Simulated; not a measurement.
Geometry relaxation, with input and output: C (part 1 of 3)

C (P6₃/mmc, 4 atoms in the cell), computed with DFT PBEsol+D3(BJ), scalar-relativistic, plane waves, PAW, no spin polarisation.

The structure derives from an entry of the Crystallography Open Database. It belongs to a series of runs on one base structure; here: relaxed under PBEsol.

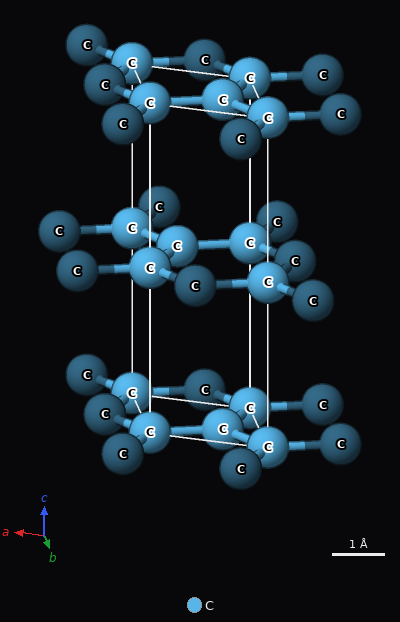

The input geometry (ball-and-stick view of the cell of the calculation, seen at an oblique angle; neighbours outside the cell are drawn fainter).

Input file:
```yaml
crystal:
  lattice:
    - [2.4649796658, 0.0, 0.0]
    - [-1.2324898329, 2.1347350103, 0.0]
    - [0.0, 0.0, 6.7384326794]
  atoms:
    - { symbol: C, position: [0.0, 0.0, 0.0025] }
    - { symbol: C, position: [0.0, 0.0, 0.5025] }
    - { symbol: C, position: [0.3333333333, 0.6666666667, 0.0025] }
    - { symbol: C, position: [0.6666666667, 0.3333333333, 0.5025] }
basis:
  ecutwfc: 420
kpoints:
  mp_grid: { grid: [18, 18, 6] }
hamiltonian:
  xc: pbesol
  dispersion: d3bj
scf:
  occupations: { method: fermi_dirac, width: 0.15 }
output:
  forces: true
  stress: true
  eigenvalues: true
relax:
  adjacent_minimum: "off"
  f_tol: 0.001
  max_steps: 60
  cell: { stress_tol: 0.01 }
```

Run on 1 thread of Arm Neoverse V1, 24 GiB of memory available, shared host.

Launched with:
```bash
dft run input.yaml --threads 1 --pin off --max-ram 3072MiB --backend cpu --events-out ev --progress --plain --runs-dir out
```

Output:
```
Engine: dft, aarch64-unknown-linux-gnu
Pseudopotentials: kind: paw
Pseudopotential: C, paw, valence charge 4, recommended cutoff 420 eV (normal), C.paw
Functional definition: PBEsol
  exchange = pbesol_x
  correlation = pbesol_c
Crystal: 4 atoms, lattice volume = 35.458 Å³
Basis set: ecut = 420 eV, 665 PW (Γ), exchange–correlation on 36×36×96 points (8 copies of the dense FFT grid, shifted against one another)
Bands: 12, of which v1, the nominal top of the filled ones, is band 8 counted from 1 (7 counted from 0)
Symmetry: 24 space group operations
Space group: P63/mmc (ITA 194), of the structure as read, at distance tolerance 3.3e-5 Å
k-points: 148 of 1944
Non-local potential: C, projectors of the file, l = 0: 2, l = 1: 2, l = 2: 1
PAW form: soft (Blöchl's): semilocal exchange-correlation on the pseudo side does not see the compensation charge
PAW frozen core: C, regenerated for the run's functional, and the local potential with it (the file was generated under x = pbe(κ = 0.804, μ = 0.2195149727645171), c = pbe(β = 0.06672455060314922))
PAW one-centre angular grid: C, 110 points (default); XC on 64 Gauss nodes
Initial density: superposition of atomic densities (neutral atoms: chi_scale 0, normalization atom), corrected by the library's trained network
Initial wavefunctions: pseudopotential atomic-orbital guess
Functional: x = pbesol(κ = 0.804, μ = 0.12345679012345678), c = pbesol(β = 0.046)
SCF iter   1: F=—  HF=-987.193404 eV  |F-HF|=—  |Δ(HF+E_count)|=         —  Δρ=3.49e-3  dr2=2.72e-3  ethr=1.77e-3  ⟨swp⟩=5.0  Hψ=9363  notcnv=0
preconditioner: auto → none  [metal: Δε(μ)=0.008 eV  Ē_g=15.627 eV  σ=0.150 eV  W_gap=0.01  n_scr=4 (ndim 8)  ℏωp=24.9 eV  f_vac=0.002  D(μ)=0.07/eV (n_scr^D=0)  sad-step TF]
SCF iter   2: F=—  HF=-987.193775 eV  |F-HF|=—  |Δ(HF+E_count)|=   3.72e-4  Δρ=1.99e-3  dr2=1.02e-3  ethr=1.70e-5  ⟨swp⟩=2.0  Hψ=3763  notcnv=0
SCF iter   3: F=—  HF=-987.193870 eV  |F-HF|=—  |Δ(HF+E_count)|=   9.50e-5  Δρ=2.16e-4  dr2=1.23e-5  ethr=6.38e-6  ⟨swp⟩=3.0  Hψ=3036  notcnv=0
SCF iter   4: F=—  HF=-987.193880 eV  |F-HF|=—  |Δ(HF+E_count)|=   9.21e-6  Δρ=4.70e-5  dr2=4.86e-7  ethr=7.66e-8  ⟨swp⟩=2.1  Hψ=2940  notcnv=0
iter 5 did not close the SCF: its close was put off for the readings that it lacked (scf_convergence_deferred on its scf_iter line)
SCF iter   5: F=-987.193880 eV  HF=-987.193880 eV  |F-HF|=5.77e-10  |Δ(HF+E_count)|=   1.05e-7  Δρ=1.14e-5  dr2=2.09e-8  ethr=3.04e-9  ⟨swp⟩=2.4  Hψ=2942  notcnv=0
SCF iter   6: F=-987.193880 eV  HF=-987.193880 eV  |F-HF|=4.52e-10  |Δ(HF+E_count)|=   3.15e-9  Δρ=3.01e-6  dr2=1.49e-9  ethr=1.31e-10  ⟨swp⟩=2.2  Hψ=6519  notcnv=0
the search or the solves at the SCF's close seem to have found levels that the self-consistency loop had missed (the run counts 1). By its estimate they hold under 1e-12 electrons; where the run keeps them, the occupations were computed again with them
SCF 1 converged in 6 iterations: F = -987.193880 eV  dr2 = 1.49e-9
  greatest PAW one-centre occupation: 0.671 electrons in one spin orbital (limit 2), on the C atom at site 1 (counted from 0), in its partial waves of l = 0
relax step   1: F+E_penalty+E_count = -987.19387966 eV  Δ(F+E_penalty+E_count) = +0.000e0 eV  max|allowed force component| = 3.146e-16 eV/Å  Δτ_max = 0.0000 Å  P = -2.578 GPa  Ω = 35.458 Å³  (6 SCF iters, dr2 threshold 1.00e-7 eV, accepted)
Crystal: 4 atoms, lattice volume = 34.767 Å³
Basis set: ecut = 420 eV, 653 PW (Γ), exchange–correlation on 36×36×96 points (8 copies of the dense FFT grid, shifted against one another)
Initial density: handed on by an earlier stage of this run
Initial wavefunctions: those handed on with the density
iter 1 solved again at ethr=2.59e-5 eV; its pass at ethr=3.10e-3 eV (dr2=4.14e-3 eV) is discarded
SCF iter   1: F=—  HF=-987.201746 eV  |F-HF|=—  |Δ(HF+E_count)|=         —  Δρ=3.11e-3  dr2=4.41e-3  ethr=2.59e-5  ⟨swp⟩=1.3  Hψ=13709  notcnv=0
preconditioner: auto → none  [metal: Δε(μ)=0.010 eV  Ē_g=15.723 eV  σ=0.150 eV  W_gap=0.02  n_scr=4 (ndim 8)  ℏωp=25.2 eV  f_vac=0.000  D(μ)=0.07/eV (n_scr^D=0)]
SCF iter   2: F=—  HF=-987.200086 eV  |F-HF|=—  |Δ(HF+E_count)|=   1.66e-3  Δρ=1.02e-3  dr2=4.50e-4  ethr=2.59e-5  ⟨swp⟩=2.9  Hψ=2990  notcnv=0
SCF iter   3: F=—  HF=-987.199946 eV  |F-HF|=—  |Δ(HF+E_count)|=   1.39e-4  Δρ=1.74e-4  dr2=4.15e-6  ethr=2.81e-6  ⟨swp⟩=2.2  Hψ=2970  notcnv=0
SCF iter   4: F=—  HF=-987.199954 eV  |F-HF|=—  |Δ(HF+E_count)|=   7.40e-6  Δρ=6.19e-6  dr2=6.54e-9  ethr=2.59e-8  ⟨swp⟩=2.3  Hψ=2816  notcnv=0
iter 5 did not close the SCF: its close was put off for the readings that it lacked (scf_convergence_deferred on its scf_iter line)
SCF iter   5: F=-987.199954 eV  HF=-987.199954 eV  |F-HF|=1.29e-10  |Δ(HF+E_count)|=   1.02e-8  Δρ=1.22e-6  dr2=2.18e-10  ethr=4.09e-11  ⟨swp⟩=2.3  Hψ=2994  notcnv=0
SCF iter   6: F=-987.199954 eV  HF=-987.199954 eV  |F-HF|=8.75e-12  |Δ(HF+E_count)|=  1.92e-10  Δρ=2.27e-7  dr2=1.52e-11  ethr=1.36e-12  ⟨swp⟩=1.2  Hψ=5580  notcnv=0
the search or the solves at the SCF's close seem to have found levels that the self-consistency loop had missed (the run counts 1). By its estimate they hold under 1e-12 electrons; where the run keeps them, the occupations were computed again with them
SCF 2 converged in 6 iterations: F = -987.199954 eV  dr2 = 1.52e-11
  greatest PAW one-centre occupation: 0.672 electrons in one spin orbital (limit 2), on the C atom at site 1 (counted from 0), in its partial waves of l = 0
relax step   2: F+E_penalty+E_count = -987.19995356 eV  Δ(F+E_penalty+E_count) = -6.074e-3 eV  max|allowed force component| = 3.516e-16 eV/Å  Δτ_max = 0.0000 Å  P = -0.705 GPa  Ω = 34.767 Å³  energy of the carried Pulay correction = +2.584e-3 eV  (6 SCF iters, dr2 threshold 4.00e-7 eV, accepted)
Crystal: 4 atoms, lattice volume = 34.579 Å³
iter 1 solved again at ethr=2.98e-6 eV; its pass at ethr=3.10e-3 eV (dr2=4.77e-4 eV) is discarded
SCF iter   1: F=—  HF=-987.201029 eV  |F-HF|=—  |Δ(HF+E_count)|=         —  Δρ=9.34e-4  dr2=3.93e-4  ethr=2.98e-6  ⟨swp⟩=2.2  Hψ=13168  notcnv=0
preconditioner: auto → none  [metal: Δε(μ)=0.010 eV  Ē_g=15.732 eV  σ=0.150 eV  W_gap=0.02  n_scr=4 (ndim 8)  ℏωp=25.3 eV  f_vac=0.000  D(μ)=0.07/eV (n_scr^D=0)]
SCF iter   2: F=—  HF=-987.200880 eV  |F-HF|=—  |Δ(HF+E_count)|=   1.48e-4  Δρ=2.97e-4  dr2=3.89e-5  ethr=2.46e-6  ⟨swp⟩=2.8  Hψ=2953  notcnv=0
iter 3 did not close the SCF: its close was put off for the readings that it lacked (scf_convergence_deferred on its scf_iter line)
SCF iter   3: F=-987.200868 eV  HF=-987.200867 eV  |F-HF|=2.08e-7  |Δ(HF+E_count)|=   1.29e-5  Δρ=4.70e-5  dr2=3.12e-7  ethr=2.43e-7  ⟨swp⟩=2.2  Hψ=2974  notcnv=0
iter 4 did not close the SCF: its close was put off for the readings that it lacked (scf_convergence_deferred on its scf_iter line)
SCF iter   4: F=-987.200868 eV  HF=-987.200868 eV  |F-HF|=4.05e-10  |Δ(HF+E_count)|=   2.21e-7  Δρ=1.74e-6  dr2=5.22e-10  ethr=1.95e-9  ⟨swp⟩=2.4  Hψ=2875  notcnv=0
iter 5 did not close the SCF: its close was put off for the readings that it lacked (scf_convergence_deferred on its scf_iter line)
SCF iter   5: F=-987.200868 eV  HF=-987.200868 eV  |F-HF|=1.34e-11  |Δ(HF+E_count)|=  8.54e-10  Δρ=3.41e-7  dr2=1.74e-11  ethr=3.26e-12  ⟨swp⟩=2.3  Hψ=3030  notcnv=0
SCF iter   6: F=-987.200868 eV  HF=-987.200868 eV  |F-HF|=1.02e-12  |Δ(HF+E_count)|=  1.84e-11  Δρ=7.14e-8  dr2=1.54e-12  ethr=1.00e-12  ⟨swp⟩=1.0  Hψ=4191  notcnv=0
the search or the solves at the SCF's close seem to have found levels that the self-consistency loop had missed (the run counts 1). By its estimate they hold under 1e-12 electrons; where the run keeps them, the occupations were computed again with them
SCF 3 converged in 6 iterations: F = -987.200868 eV  dr2 = 1.54e-12
  greatest PAW one-centre occupation: 0.673 electrons in one spin orbital (limit 2), on the C atom at site 1 (counted from 0), in its partial waves of l = 0
relax step   3: F+E_penalty+E_count = -987.20086765 eV  Δ(F+E_penalty+E_count) = -9.141e-4 eV  max|allowed force component| = 3.053e-16 eV/Å  Δτ_max = 0.0000 Å  P = -0.003 GPa  Ω = 34.579 Å³  energy of the carried Pulay correction = +3.286e-3 eV  (6 SCF iters, dr2 threshold 4.00e-7 eV, accepted)
Crystal: 4 atoms, lattice volume = 34.593 Å³
iter 1 solved again at ethr=9.68e-9 eV; its pass at ethr=3.10e-3 eV (dr2=1.55e-6 eV) is discarded
SCF iter   1: F=—  HF=-987.200814 eV  |F-HF|=—  |Δ(HF+E_count)|=         —  Δρ=5.05e-5  dr2=1.05e-6  ethr=9.68e-9  ⟨swp⟩=2.5  Hψ=13579  notcnv=0
preconditioner: auto → none  [metal: Δε(μ)=0.010 eV  Ē_g=15.725 eV  σ=0.150 eV  W_gap=0.02  n_scr=4 (ndim 8)  ℏωp=25.3 eV  f_vac=0.000  D(μ)=0.07/eV (n_scr^D=0)]
SCF iter   2: F=—  HF=-987.200816 eV  |F-HF|=—  |Δ(HF+E_count)|=   2.07e-6  Δρ=2.00e-5  dr2=1.26e-7  ethr=6.57e-9  ⟨swp⟩=2.8  Hψ=2940  notcnv=0
SCF iter   3: F=—  HF=-987.200816 eV  |F-HF|=—  |Δ(HF+E_count)|=   1.46e-8  Δρ=3.99e-6  dr2=2.05e-9  ethr=7.90e-10  ⟨swp⟩=2.7  Hψ=3002  notcnv=0
iter 4 did not close the SCF: its close was put off for the readings that it lacked (scf_convergence_deferred on its scf_iter line)
SCF iter   4: F=-987.200816 eV  HF=-987.200816 eV  |F-HF|=1.71e-12  |Δ(HF+E_count)|=   1.34e-9  Δρ=1.66e-7  dr2=7.11e-12  ethr=1.28e-11  ⟨swp⟩=2.4  Hψ=2553  notcnv=0
iter 5 did not close the SCF: its close was put off for the readings that it lacked (scf_convergence_deferred on its scf_iter line)
SCF iter   5: F=-987.200816 eV  HF=-987.200816 eV  |F-HF|=1.14e-13  |Δ(HF+E_count)|=  9.09e-13  Δρ=4.07e-8  dr2=2.71e-13  ethr=1.00e-12  ⟨swp⟩=1.3  Hψ=1860  notcnv=0
iter 6 did not close the SCF: its close was put off for the readings that it lacked (scf_convergence_deferred on its scf_iter line)
SCF iter   6: F=-987.200816 eV  HF=-987.200816 eV  |F-HF|=1.14e-13  |Δ(HF+E_count)|=  2.27e-13  Δρ=1.37e-8  dr2=3.61e-14  ethr=1.00e-12  ⟨swp⟩=1.0  Hψ=1776  notcnv=0
iter 7 did not close the SCF: its close was put off for the readings that it lacked (scf_convergence_deferred on its scf_iter line)
SCF iter   7: F=-987.200816 eV  HF=-987.200816 eV  |F-HF|=1.14e-13  |Δ(HF+E_count)|=    0.00e0  Δρ=6.28e-9  dr2=8.22e-15  ethr=1.00e-12  ⟨swp⟩=1.0  Hψ=1776  notcnv=0
SCF iter   8: F=-987.200816 eV  HF=-987.200816 eV  |F-HF|=4.55e-13  |Δ(HF+E_count)|=  1.14e-13  Δρ=2.00e-9  dr2=7.18e-16  ethr=1.00e-12  ⟨swp⟩=1.4  Hψ=4295  notcnv=0
SCF 4 converged in 8 iterations: F = -987.200816 eV  dr2 = 7.18e-16
relax step   4: F+E_penalty+E_count = -987.20081561 eV  Δ(F+E_penalty+E_count) = +5.204e-5 eV  max|allowed force component| = 6.106e-16 eV/Å  Δτ_max = 0.0000 Å  P = -0.000 GPa  Ω = 34.593 Å³  energy of the carried Pulay correction = +3.233e-3 eV  (8 SCF iters, dr2 threshold 7.29e-10 eV, accepted)
Basis set: ecut = 420 eV, 653 PW (Γ), exchange–correlation on 36×36×90 points (8 copies of the dense FFT grid, shifted against one another)
Initial wavefunctions: pseudopotential atomic-orbital guess (no wavefunctions were taken with the density)
iter 1 solved again at ethr=1.47e-7 eV; its pass at ethr=3.10e-3 eV (dr2=2.34e-5 eV) is discarded
SCF iter   1: F=—  HF=-987.198106 eV  |F-HF|=—  |Δ(HF+E_count)|=         —  Δρ=1.48e-4  dr2=1.06e-6  ethr=1.47e-7  ⟨swp⟩=3.6  Hψ=14837  notcnv=0
preconditioner: auto → none  [metal: Δε(μ)=0.011 eV  Ē_g=15.725 eV  σ=0.150 eV  W_gap=0.02  n_scr=4 (ndim 8)  ℏωp=25.3 eV  f_vac=0.000  D(μ)=0.07/eV (n_scr^D=0)]
SCF iter   2: F=—  HF=-987.198112 eV  |F-HF|=—  |Δ(HF+E_count)|=   5.94e-6  Δρ=7.36e-5  dr2=2.28e-7  ethr=6.61e-9  ⟨swp⟩=2.7  Hψ=2917  notcnv=0
SCF iter   3: F=—  HF=-987.198113 eV  |F-HF|=—  |Δ(HF+E_count)|=   9.24e-7  Δρ=4.81e-6  dr2=8.88e-10  ethr=1.43e-9  ⟨swp⟩=2.3  Hψ=2940  notcnv=0
SCF iter   4: F=—  HF=-987.198113 eV  |F-HF|=—  |Δ(HF+E_count)|=   5.84e-9  Δρ=3.47e-7  dr2=9.57e-12  ethr=5.55e-12  ⟨swp⟩=2.1  Hψ=2979  notcnv=0
iter 5 did not close the SCF: its close was put off for the readings that it lacked (scf_convergence_deferred on its scf_iter line)
SCF iter   5: F=-987.198113 eV  HF=-987.198113 eV  |F-HF|=2.27e-13  |Δ(HF+E_count)|=  3.97e-11  Δρ=1.18e-8  dr2=3.21e-14  ethr=1.00e-12  ⟨swp⟩=1.0  Hψ=1788  notcnv=0
iter 6 did not close the SCF: its close was put off for the readings that it lacked (scf_convergence_deferred on its scf_iter line)
SCF iter   6: F=-987.198113 eV  HF=-987.198113 eV  |F-HF|=2.27e-13  |Δ(HF+E_count)|=    0.00e0  Δρ=5.09e-9  dr2=6.63e-15  ethr=1.00e-12  ⟨swp⟩=1.0  Hψ=1776  notcnv=0
iter 7 did not close the SCF: its close was put off for the readings that it lacked (scf_convergence_deferred on its scf_iter line)
SCF iter   7: F=-987.198113 eV  HF=-987.198113 eV  |F-HF|=3.41e-13  |Δ(HF+E_count)|=    0.00e0  Δρ=1.78e-9  dr2=5.06e-16  ethr=1.00e-12  ⟨swp⟩=1.0  Hψ=1776  notcnv=0
iter 8 did not close the SCF: its close was put off for the readings that it lacked (scf_convergence_deferred on its scf_iter line)
SCF iter   8: F=-987.198113 eV  HF=-987.198113 eV  |F-HF|=3.41e-13  |Δ(HF+E_count)|=  1.14e-13  Δρ=9.95e-10  dr2=2.58e-16  ethr=1.00e-12  ⟨swp⟩=1.0  Hψ=1776  notcnv=0
SCF iter   9: F=-987.198113 eV  HF=-987.198113 eV  |F-HF|=0.00e0  |Δ(HF+E_count)|=  1.14e-13  Δρ=1.92e-10  dr2=1.00e-17  ethr=1.00e-12  ⟨swp⟩=2.3  Hψ=5170  notcnv=0
SCF 5 converged in 9 iterations: F = -987.198113 eV  dr2 = 1.00e-17
relax step   5: F+E_penalty+E_count = -987.19811319 eV  Δ(F+E_penalty+E_count) = +2.702e-3 eV  max|allowed force component| = 6.106e-16 eV/Å  Δτ_max = 0.0000 Å  P = -0.128 GPa  Ω = 34.593 Å³  stress off target by 2.15e-1 GPa  SCF on the basis re-selected at this cell (its energy is not comparable with the rows above)  (9 SCF iters)
basis re-selected at this cell: Δ(F+E_penalty+E_count) = +2.702e-3 eV, ΔP = -0.128 GPa vs the last step (what re-selecting the basis moved, of the pressure what is left beyond the Pulay correction that the steps carried, after the strain that the cell walked since its last selection, with what the two solves' SCF thresholds leave and, on support functions, any second-order correction that the steps lacked; it is no measure of the basis error at this ecutwfc). The dense FFT grid was sized anew with the basis: this SCF ran on 18×18×45 points, the steps before it on 18×18×48, so part of this shift can come from that change (see relax.cell in the input reference). This SCF's stress stands 2.15e-1 GPa from its target on what of the cell is left free (relax.cell.stress_tol is 1.00e-2 GPa) and its largest allowed force component is 6.11e-16 eV/Å (relax.f_tol is 1.00e-3 eV/Å): not within both, so this SCF does not close the relaxation
Crystal: 4 atoms, lattice volume = 34.412 Å³
Basis set: ecut = 420 eV, 651 PW (Γ), exchange–correlation on 36×36×90 points (8 copies of the dense FFT grid, shifted against one another)
iter 1 solved again at ethr=1.95e-6 eV; its pass at ethr=3.10e-3 eV (dr2=3.12e-4 eV) is discarded
SCF iter   1: F=—  HF=-987.198982 eV  |F-HF|=—  |Δ(HF+E_count)|=         —  Δρ=7.19e-4  dr2=2.24e-4  ethr=1.95e-6  ⟨swp⟩=2.3  Hψ=13444  notcnv=0
preconditioner: auto → none  [metal: Δε(μ)=0.012 eV  Ē_g=15.739 eV  σ=0.150 eV  W_gap=0.02  n_scr=4 (ndim 8)  ℏωp=25.3 eV  f_vac=0.000  D(μ)=0.07/eV (n_scr^D=0)]
SCF iter   2: F=—  HF=-987.198906 eV  |F-HF|=—  |Δ(HF+E_count)|=   7.53e-5  Δρ=2.65e-4  dr2=2.52e-5  ethr=1.40e-6  ⟨swp⟩=2.8  Hψ=2985  notcnv=0
SCF iter   3: F=—  HF=-987.198906 eV  |F-HF|=—  |Δ(HF+E_count)|=   7.63e-7  Δρ=5.28e-5  dr2=3.61e-7  ethr=1.57e-7  ⟨swp⟩=2.4  Hψ=2955  notcnv=0
iter 4 did not close the SCF: its close was put off for the readings that it lacked (scf_convergence_deferred on its scf_iter line)
SCF iter   4: F=-987.198906 eV  HF=-987.198906 eV  |F-HF|=6.38e-10  |Δ(HF+E_count)|=   2.42e-7  Δρ=2.50e-6  dr2=1.62e-9  ethr=2.26e-9  ⟨swp⟩=2.4  Hψ=2694  notcnv=0
iter 5 did not close the SCF: its close was put off for the readings that it lacked (scf_convergence_deferred on its scf_iter line)
SCF iter   5: F=-987.198906 eV  HF=-987.198906 eV  |F-HF|=4.00e-11  |Δ(HF+E_count)|=  2.09e-10  Δρ=5.50e-7  dr2=3.93e-11  ethr=1.02e-11  ⟨swp⟩=2.0  Hψ=2902  notcnv=0
SCF iter   6: F=-987.198906 eV  HF=-987.198906 eV  |F-HF|=3.07e-12  |Δ(HF+E_count)|=  5.07e-11  Δρ=9.56e-8  dr2=1.33e-12  ethr=1.00e-12  ⟨swp⟩=1.0  Hψ=4533  notcnv=0
SCF 6 converged in 6 iterations: F = -987.198906 eV  dr2 = 1.33e-12
relax step   6: F+E_penalty+E_count = -987.19890587 eV  Δ(F+E_penalty+E_count) = -7.927e-4 eV  max|allowed force component| = 6.291e-16 eV/Å  Δτ_max = 0.0000 Å  P = -0.005 GPa  Ω = 34.412 Å³  energy of the carried Pulay correction = +6.803e-4 eV  (6 SCF iters, dr2 threshold 1.16e-7 eV, accepted)
Crystal: 4 atoms, lattice volume = 34.416 Å³
iter 1 solved again at ethr=7.95e-10 eV; its pass at ethr=3.10e-3 eV (dr2=1.27e-7 eV) is discarded
```

Timing: the PBEsol+D3(BJ) cell relaxation behind this (4 atoms in its input) took 42 s (wall time) on one thread of Arm Neoverse V1. The machine was shared with other jobs. The program was a development build.
